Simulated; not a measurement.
# How the atoms of CaC₂ vibrate

CaC₂ in the orthorhombic space group Immm, a = 3.733 Å, b = 4.844 Å and c = 5.261 Å. Drawn are three of the zone-centre modes. The arrows give direction and relative size of each atom's displacement. Modes computed with PBEsol by linear response (a plane-wave cutoff of 420 eV and 10 × 10 × 10 k-points), at the computed lattice constants.

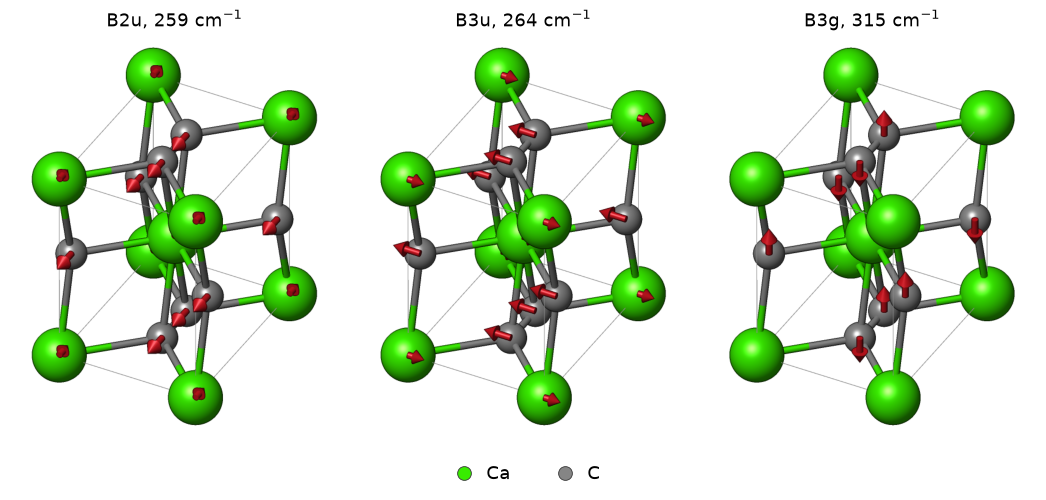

The B2u mode at 259 cm⁻¹: C has 63 % of the kinetic energy. It absorbs infrared light. The B3u mode at 264 cm⁻¹: C has 63 % of the kinetic energy. It absorbs infrared light. The B3g mode at 315 cm⁻¹: only C atoms move. It absorbs no infrared light. The electric field that a polar vibration sets up near the zone centre splits off a longitudinal mode at a higher frequency, which isn't drawn here.

Whether CaC₂ takes this structure at room conditions isn't tested here.

Run time: 3.1 min on 2 threads of Arm Neoverse V1, shared host (DFPT phonons, PBEsol, CaC2, 3 atoms, k-mesh 10×10×10, cutoff 420 eV).
